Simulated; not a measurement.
**Geometry relaxation of WCSe$_{2}$ (part 1 of 3)**

- system: WCSe$_{2}$ (slab, 4 atoms in the cell)
- method: DFT PBE+D3(BJ), scalar-relativistic, plane waves, PAW, PAW set soft_1, spin-polarised

The structure derives from an entry of the Crystallography Open Database. The input holds or restrains some coordinates. Forces given for the steps count only the free coordinates. Figures and captions count atoms from 1; the log counts them from 0 in places.

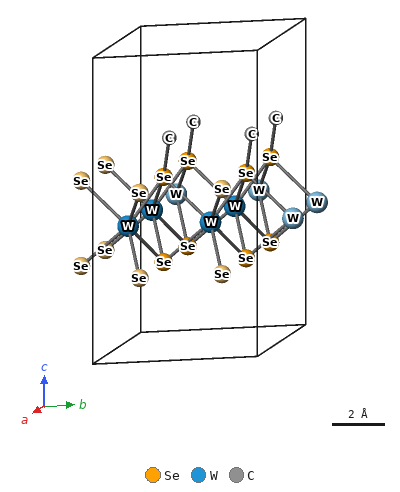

*The input geometry (ball-and-stick view of the 2 × 2 repeat of the cell, with the vacuum cut short, seen slightly off an axis; neighbours outside the cell are drawn fainter). An atom can appear more than once, as a periodic image.*

Near neighbours in the periodic cell (some may lie outside the picture): Se has 3 W at 2.54 Å; W has 6 Se at 2.54 Å; Se has 1 C at 1.97 Å and 3 W at 2.54 Å; C has 1 Se at 1.97 Å.

The input
```yaml
crystal:
  lattice:
    - [3.2854926884, 0.0, 0.0]
    - [-1.6427463442, 2.8453201321, 0.0]
    - [0.0, 0.0, 18.8693233336]
  atoms:
    - { symbol: Se, position: [0.3333333333, 0.6666666667, 0.2119842842] }
    - { symbol: W, position: [0.6666666667, 0.3333333333, 0.3012647336] }
    - { symbol: Se, position: [0.3333333333, 0.6666666667, 0.390545183] }
    - { symbol: C, position: [0.6666666667, 0.8333333333, 0.4822613783], spin: 2.0 }
basis:
  ecutwfc: 420
kpoints:
  mp_grid: { grid: [9, 9, 1] }
hamiltonian:
  xc: pbe
  pseudopotentials: { kind: paw, paw: { folder: soft_1 } }
  dispersion: d3bj
scf:
  occupations: { method: gaussian, width: 0.05 }
output:
  forces: true
  eigenvalues: true
  populations: true
  write_density: true
  write_potential: true
  elf: true
  volumetric_format: npy
magnetization:
  spin_polarized: true
relax:
  adjacent_minimum: "off"
  f_tol: 0.025
  max_steps: 30
  constraints: [{ sites: [0, 1] }, { sites: [3], fix: xy }]
efield:
  axis: 3
  dipole_correction: true
  ramp_width: 0.04
```

Hardware: 1 thread of Arm Neoverse V1, 24 GiB of memory available, shared host.

Command:
```bash
dft run input.yaml --threads 1 --pin off --max-ram 3072MiB --backend cpu --events-out ev --progress --plain --runs-dir out
```

The program's output
```
Engine: dft, aarch64-unknown-linux-gnu
Pseudopotentials: kind: paw
Pseudopotential: Se, paw, valence charge 16, recommended cutoff 420 eV (normal), [file]
Pseudopotential: W, paw, valence charge 14, recommended cutoff 420 eV (normal), [file]
Pseudopotential: C, paw, valence charge 4, recommended cutoff 420 eV (normal), [file]
Functional definition: PBE
  parameter kappa = 0.804
  parameter beta = 0.06672455060314922
  exchange = pbe_x(kappa = kappa, mu = beta*pi^2/3)
  correlation = pbe_c(beta = beta)
Crystal: 4 atoms, lattice volume = 176.396 Å³
Basis set: ecut = 420 eV, 3519 PW (Γ), exchange–correlation on 48×48×256 points (8 copies of the dense FFT grid, shifted against one another)
Bands: 32, of which v1, the nominal top of the filled ones, is band 25 counted from 1 (24 counted from 0)
Symmetry: 2 space group operations
k-points: 25 of 81 (time reversal used)
Non-local potential: Se, projectors of the file, l = 0: 2, l = 1: 2, l = 2: 3, l = 3: 1
Non-local potential: W, projectors of the file, l = 0: 3, l = 1: 2, l = 2: 2, l = 3: 1
Non-local potential: C, projectors of the file, l = 0: 2, l = 1: 2, l = 2: 1
PAW form: soft (Blöchl's): semilocal exchange-correlation on the pseudo side does not see the compensation charge
PAW one-centre angular grid: Se, 590 points (default); XC on 64 Gauss nodes
PAW one-centre angular grid: W, 590 points (default); XC on 64 Gauss nodes
PAW one-centre angular grid: C, 110 points (default); XC on 64 Gauss nodes
Initial density: superposition of atomic densities (neutral atoms: chi_scale 0, normalization atom)
Starting moments: Σ|m| = 2 μB on 1 of 4 sites
Initial wavefunctions: pseudopotential atomic-orbital guess
Functional: x = pbe(κ = 0.804, μ = 0.2195149727645171), c = pbe(β = 0.06672455060314922)
iter 1 solved again at ethr=2.79e-3 eV; its pass at ethr=3.10e-3 eV (dr2=1.40e0 eV) is discarded
SCF iter   1: F=—  HF=-21571.113691 eV  |F-HF|=—  |Δ(HF+E_count)|=         —  Δρ=1.51e-2 (↑1.40e-2 ↓1.51e-2)  dr2=1.40e0  dr2_m=1.13e-1  M=1.802 μB ∫|m|=1.836 μB  β_m=1.00  ethr=2.79e-3  p=0.000 e·Å  D=4.22e-6 V/Å  ΔV_dip=-0.00 eV  dr2_dipole=2.16e-1  V_vac-E_F(+/−)=5.37/5.37 eV  ⟨swp⟩=1.0  Hψ=9765  notcnv=0
Mixer restart at iter 1: flushing history
efield: sawtooth ramp at fractional position 0.8271 (placed from the atoms, in the widest stretch of the axis that holds none; the zero of the levels goes with the place), width 0.0400; the density the first Hamiltonian is built on has a dipole p = 0.000 e·Å; the dipole correction subtracts the counter field D = 4.22e-6 V/Å, which shifts the + side's vacuum level by -0.00 eV against the − side's; the planar-averaged density in the ramp window peaks in size at 2.5e-6 e/Å³
preconditioner: auto → Resta (q_TF=auto, 2.211 Å⁻¹)  ε∞=3.1  [insulator: Δε(μ)=0.082 eV  Ē_g=9.129 eV  σ=0.050 eV  W_gap=0.69  n_scr=18 (ndim 8)  ℏωp=13.1 eV  f_vac=0.568  D(μ)=0.59/eV (n_scr^D=4)  ε∞_Penn≈3.1  vacuum switching on, ρ_ref=6.0e-3 e/Å³]
spin=Collinear: Resta preconditioning applied to the charge; magnetization (m = ρ↑ − ρ↓) channel mixes plain (no charge-response kernel on spin).
SCF iter   2: F=—  HF=-21571.328820 eV  |F-HF|=—  |Δ(HF+E_count)|=   2.15e-1  Δρ=8.67e-3 (↑7.71e-3 ↓8.67e-3)  dr2=5.25e-1  dr2_m=1.13e-2  M=1.809 μB ∫|m|=1.830 μB  β_m=1.00  ethr=2.79e-3  p=-0.066 e·Å  D=-6.82e-2 V/Å  ΔV_dip=1.29 eV  dr2_dipole=2.43e-3  V_vac-E_F(+/−)=5.89/4.61 eV  ⟨swp⟩=2.2  Hψ=2975  notcnv=0  defer=10  κ⁻¹=1.0e0(r=1)
density mixer auto → broyden: gapped, with many states about μ (density of states about μ 0.99 of a free-electron gas's, 18 screened modes)
SCF iter   3: F=—  HF=-21571.294693 eV  |F-HF|=—  |Δ(HF+E_count)|=   3.41e-2  Δρ=4.91e-3 (↑4.78e-3 ↓4.91e-3)  dr2=1.81e-1  dr2_m=2.37e-4  M=1.808 μB ∫|m|=1.831 μB  β_m=1.00  ethr=1.05e-3  p=-0.077 e·Å  D=-7.94e-2 V/Å  ΔV_dip=1.50 eV  dr2_dipole=3.59e-2  V_vac-E_F(+/−)=6.02/4.52 eV  ⟨swp⟩=2.2  Hψ=2284  notcnv=0  defer=98  κ⁻¹=3.3e-1(r=2)
SCF iter   4: F=—  HF=-21571.281741 eV  |F-HF|=—  |Δ(HF+E_count)|=         —  Δρ=2.48e-3 (↑2.45e-3 ↓2.48e-3)  dr2=3.44e-2  dr2_m=1.70e-3  M=1.787 μB ∫|m|=1.810 μB  β_m=1.00  ethr=3.62e-4  p=-0.117 e·Å  D=-1.20e-1 V/Å  ΔV_dip=2.26 eV  dr2_dipole=1.56e-3  V_vac-E_F(+/−)=6.30/4.04 eV  ⟨swp⟩=2.4  Hψ=2327  notcnv=0  defer=98  κ⁻¹=3.3e-1(r=2)
SCF iter   5: F=—  HF=-21571.274077 eV  |F-HF|=—  |Δ(HF+E_count)|=   7.66e-3  Δρ=1.55e-3 (↑1.44e-3 ↓1.55e-3)  dr2=1.02e-2  dr2_m=2.27e-4  M=1.780 μB ∫|m|=1.802 μB  β_m=1.00  ethr=6.87e-5  p=-0.115 e·Å  D=-1.18e-1 V/Å  ΔV_dip=2.22 eV  dr2_dipole=1.99e-4  V_vac-E_F(+/−)=6.26/4.04 eV  ⟨swp⟩=2.0  Hψ=2655  notcnv=0  defer=100  κ⁻¹=6.5e-3(r=3)
SCF iter   6: F=—  HF=-21571.270097 eV  |F-HF|=—  |Δ(HF+E_count)|=   3.98e-3  Δρ=7.57e-4 (↑6.16e-4 ↓7.57e-4)  dr2=1.71e-3  dr2_m=2.63e-4  M=1.794 μB ∫|m|=1.819 μB  β_m=1.00  ethr=2.04e-5  p=-0.122 e·Å  D=-1.25e-1 V/Å  ΔV_dip=2.36 eV  dr2_dipole=3.54e-6  V_vac-E_F(+/−)=6.29/3.92 eV  ⟨swp⟩=2.0  Hψ=2235  notcnv=0  defer=100  κ⁻¹=1.3e-3(r=4)
SCF iter   7: F=—  HF=-21571.271346 eV  |F-HF|=—  |Δ(HF+E_count)|=   1.25e-3  Δρ=3.39e-4 (↑3.39e-4 ↓2.06e-4)  dr2=4.71e-4  dr2_m=3.65e-5  M=1.804 μB ∫|m|=1.834 μB  β_m=1.00  ethr=3.41e-6  p=-0.124 e·Å  D=-1.27e-1 V/Å  ΔV_dip=2.40 eV  dr2_dipole=6.80e-5  V_vac-E_F(+/−)=6.29/3.89 eV  ⟨swp⟩=2.0  Hψ=2102  notcnv=0  defer=99  κ⁻¹=4.0e-4(r=5)
SCF iter   8: F=—  HF=-21571.271013 eV  |F-HF|=—  |Δ(HF+E_count)|=   3.33e-4  Δρ=1.79e-4 (↑1.79e-4 ↓1.75e-4)  dr2=1.37e-4  dr2_m=2.09e-5  M=1.807 μB ∫|m|=1.836 μB  β_m=1.00  ethr=9.43e-7  p=-0.126 e·Å  D=-1.29e-1 V/Å  ΔV_dip=2.43 eV  dr2_dipole=5.53e-6  V_vac-E_F(+/−)=6.30/3.86 eV  ⟨swp⟩=2.0  Hψ=2068  notcnv=0  defer=99  κ⁻¹=4.6e-5(r=6)
SCF iter   9: F=—  HF=-21571.270931 eV  |F-HF|=—  |Δ(HF+E_count)|=   8.21e-5  Δρ=7.96e-5 (↑7.96e-5 ↓7.84e-5)  dr2=2.74e-5  dr2_m=1.80e-6  M=1.802 μB ∫|m|=1.829 μB  β_m=1.00  ethr=2.74e-7  p=-0.126 e·Å  D=-1.29e-1 V/Å  ΔV_dip=2.43 eV  dr2_dipole=1.13e-6  V_vac-E_F(+/−)=6.29/3.85 eV  ⟨swp⟩=2.2  Hψ=2168  notcnv=0  defer=99  κ⁻¹=7.5e-6(r=7)
SCF iter  10: F=—  HF=-21571.270954 eV  |F-HF|=—  |Δ(HF+E_count)|=   2.27e-5  Δρ=4.01e-5 (↑4.01e-5 ↓3.20e-5)  dr2=1.15e-5  dr2_m=3.96e-7  M=1.801 μB ∫|m|=1.828 μB  β_m=1.00  ethr=5.47e-8  p=-0.126 e·Å  D=-1.29e-1 V/Å  ΔV_dip=2.44 eV  dr2_dipole=8.87e-8  V_vac-E_F(+/−)=6.28/3.85 eV  ⟨swp⟩=3.0  Hψ=2887  notcnv=0  defer=99  κ⁻¹=4.1e-6(r=8)
SCF iter  11: F=-21571.270944 eV  HF=-21571.270944 eV  |F-HF|=3.63e-7  |Δ(HF+E_count)|=   9.30e-6  Δρ=2.64e-5 (↑2.02e-5 ↓2.64e-5)  dr2=3.57e-6  dr2_m=2.44e-7  M=1.801 μB ∫|m|=1.828 μB  ethr=2.30e-8  p=-0.126 e·Å  D=-1.29e-1 V/Å  ΔV_dip=2.44 eV  dr2_dipole=1.06e-7  V_vac-E_F(+/−)=6.28/3.85 eV  ⟨swp⟩=17.8  Hψ=13847  notcnv=0
SCF 1 converged in 11 iterations: F = -21571.270944 eV  dr2 = 3.57e-6
  greatest PAW one-centre occupation: 1.000 electrons in one spin orbital (limit 2), on the Se atom at site 2 (counted from 0), in its partial waves of l = 2
relax step   1: F+E_penalty+E_count = -21571.27094394 eV  Δ(F+E_penalty+E_count) = +0.000e0 eV  max|allowed force component| = 7.333e-1 eV/Å  Δτ_max = 0.0000 Å  (11 SCF iters, dr2 threshold 1.56e-5 eV, accepted)
Initial density: handed on by an earlier stage of this run
Starting moments: Σ|m| = 2 μB on 1 of 4 sites; this step starts from the density that it was given
Initial wavefunctions: those handed on with the density
iter 1 solved again at ethr=5.07e-5 eV; its pass at ethr=3.10e-3 eV (dr2=2.54e-2 eV) is discarded
SCF iter   1: F=—  HF=-21571.276353 eV  |F-HF|=—  |Δ(HF+E_count)|=         —  Δρ=3.32e-3 (↑3.32e-3 ↓2.08e-3)  dr2=2.59e-2  dr2_m=6.65e-3  M=1.787 μB ∫|m|=1.815 μB  β_m=1.00  ethr=5.07e-5  p=-0.126 e·Å  D=-1.29e-1 V/Å  ΔV_dip=2.44 eV  dr2_dipole=5.36e-3  V_vac-E_F(+/−)=6.32/3.88 eV  ⟨swp⟩=2.0  Hψ=6304  notcnv=0  defer=92
efield: sawtooth ramp at fractional position 0.8271 (handed on by an earlier solve), width 0.0400; the density the first Hamiltonian is built on has a dipole p = -0.126 e·Å; the dipole correction subtracts the counter field D = -1.29e-1 V/Å, which shifts the + side's vacuum level by +2.44 eV against the − side's; the planar-averaged density in the ramp window peaks in size at 4.2e-6 e/Å³
preconditioner: auto → Resta (q_TF=auto, 2.211 Å⁻¹)  ε∞=3.2  [insulator: Δε(μ)=0.069 eV  Ē_g=8.809 eV  σ=0.050 eV  W_gap=0.66  n_scr=18 (ndim 8)  ℏωp=13.1 eV  f_vac=0.571  D(μ)=1.15/eV (n_scr^D=6)  ε∞_Penn≈3.2  vacuum switching on, ρ_ref=5.6e-3 e/Å³]
spin=Collinear: Resta preconditioning applied to the charge; magnetization (m = ρ↑ − ρ↓) channel mixes plain (no charge-response kernel on spin).
SCF iter   2: F=—  HF=-21571.285098 eV  |F-HF|=—  |Δ(HF+E_count)|=   8.75e-3  Δρ=1.42e-3 (↑1.42e-3 ↓1.41e-3)  dr2=1.17e-2  dr2_m=3.19e-4  M=1.764 μB ∫|m|=1.795 μB  β_m=1.00  ethr=5.07e-5  p=-0.116 e·Å  D=-1.19e-1 V/Å  ΔV_dip=2.25 eV  dr2_dipole=2.68e-3  V_vac-E_F(+/−)=6.26/4.01 eV  ⟨swp⟩=2.0  Hψ=2363  notcnv=0  defer=100  κ⁻¹=1.0e0(r=1)
density mixer auto → broyden: gapped, with many states about μ (density of states about μ 1.00 of a free-electron gas's, 18 screened modes)
SCF iter   3: F=—  HF=-21571.284340 eV  |F-HF|=—  |Δ(HF+E_count)|=   7.58e-4  Δρ=1.07e-3 (↑1.07e-3 ↓1.05e-3)  dr2=3.67e-3  dr2_m=6.38e-5  M=1.765 μB ∫|m|=1.796 μB  β_m=1.00  ethr=2.34e-5  p=-0.121 e·Å  D=-1.24e-1 V/Å  ΔV_dip=2.34 eV  dr2_dipole=9.24e-9  V_vac-E_F(+/−)=6.31/3.96 eV  ⟨swp⟩=1.1  Hψ=1606  notcnv=0  defer=100  κ⁻¹=3.4e-2(r=2)
SCF iter   4: F=—  HF=-21571.283515 eV  |F-HF|=—  |Δ(HF+E_count)|=   8.25e-4  Δρ=5.68e-4 (↑4.93e-4 ↓5.68e-4)  dr2=8.83e-4  dr2_m=3.28e-5  M=1.767 μB ∫|m|=1.798 μB  β_m=1.00  ethr=7.33e-6  p=-0.122 e·Å  D=-1.25e-1 V/Å  ΔV_dip=2.36 eV  dr2_dipole=5.62e-6  V_vac-E_F(+/−)=6.32/3.96 eV  ⟨swp⟩=2.0  Hψ=2011  notcnv=0  defer=100  κ⁻¹=6.3e-3(r=3)
SCF iter   5: F=—  HF=-21571.283708 eV  |F-HF|=—  |Δ(HF+E_count)|=   1.93e-4  Δρ=3.98e-4 (↑3.98e-4 ↓2.63e-4)  dr2=1.69e-4  dr2_m=1.41e-4  M=1.790 μB ∫|m|=1.822 μB  β_m=1.00  ethr=1.77e-6  p=-0.123 e·Å  D=-1.26e-1 V/Å  ΔV_dip=2.37 eV  dr2_dipole=1.36e-5  V_vac-E_F(+/−)=6.33/3.96 eV  ⟨swp⟩=2.0  Hψ=2126  notcnv=0  defer=100  κ⁻¹=3.5e-4(r=4)
SCF iter   6: F=—  HF=-21571.283872 eV  |F-HF|=—  |Δ(HF+E_count)|=   1.64e-4  Δρ=2.53e-4 (↑2.53e-4 ↓1.58e-4)  dr2=9.39e-5  dr2_m=3.87e-5  M=1.796 μB ∫|m|=1.829 μB  β_m=1.00  ethr=3.37e-7  p=-0.123 e·Å  D=-1.26e-1 V/Å  ΔV_dip=2.38 eV  dr2_dipole=1.75e-6  V_vac-E_F(+/−)=6.34/3.96 eV  ⟨swp⟩=2.2  Hψ=2139  notcnv=0  defer=100  κ⁻¹=3.1e-4(r=5)
SCF iter   7: F=—  HF=-21571.283818 eV  |F-HF|=—  |Δ(HF+E_count)|=   5.42e-5  Δρ=9.35e-5 (↑9.35e-5 ↓7.95e-5)  dr2=3.91e-5  dr2_m=8.42e-7  M=1.799 μB ∫|m|=1.832 μB  β_m=1.00  ethr=1.88e-7  p=-0.123 e·Å  D=-1.26e-1 V/Å  ΔV_dip=2.38 eV  dr2_dipole=2.15e-6  V_vac-E_F(+/−)=6.34/3.96 eV  ⟨swp⟩=2.1  Hψ=2151  notcnv=0  defer=100  κ⁻¹=6.6e-5(r=6)
iter 8 did not close the SCF: its close was put off for a magnetic moment that had not settled (scf_convergence_deferred on its scf_iter line)
SCF iter   8: F=-21571.283774 eV  HF=-21571.283773 eV  |F-HF|=1.25e-6  |Δ(HF+E_count)|=   4.49e-5  Δρ=4.80e-5 (↑4.32e-5 ↓4.80e-5)  dr2=6.22e-6  dr2_m=1.83e-6  M=1.797 μB ∫|m|=1.830 μB  β_m=1.00  ethr=6.72e-8  p=-0.123 e·Å  D=-1.26e-1 V/Å  ΔV_dip=2.38 eV  dr2_dipole=5.48e-7  V_vac-E_F(+/−)=6.34/3.96 eV  ⟨swp⟩=16.6  Hψ=14252  notcnv=0  κ⁻¹=6.3e-5(r=7)
SCF iter   9: F=-21571.283768 eV  HF=-21571.283779 eV  |F-HF|=1.07e-5  |Δ(HF+E_count)|=   5.41e-6  Δρ=3.38e-5 (↑3.38e-5 ↓1.46e-5)  dr2=1.01e-5  dr2_m=4.55e-7  M=1.797 μB ∫|m|=1.830 μB  ethr=1.24e-8  p=-0.123 e·Å  D=-1.26e-1 V/Å  ΔV_dip=2.38 eV  dr2_dipole=2.30e-6  V_vac-E_F(+/−)=6.34/3.96 eV  ⟨swp⟩=10.7  Hψ=12362  notcnv=0
SCF 2 converged in 9 iterations: F = -21571.283768 eV  dr2 = 1.01e-5
relax step   2: F+E_penalty+E_count = -21571.28376785 eV  Δ(F+E_penalty+E_count) = -1.282e-2 eV  max|allowed force component| = 3.050e-1 eV/Å  Δτ_max = 0.0748 Å  (9 SCF iters, dr2 threshold 3.36e-5 eV, accepted)
```

Run time: the PBE+D3(BJ) relaxation behind this (4 atoms in its input) took 3.9 min (wall time) on one thread of Arm Neoverse V1. The machine was shared with other jobs. The program was a development build.
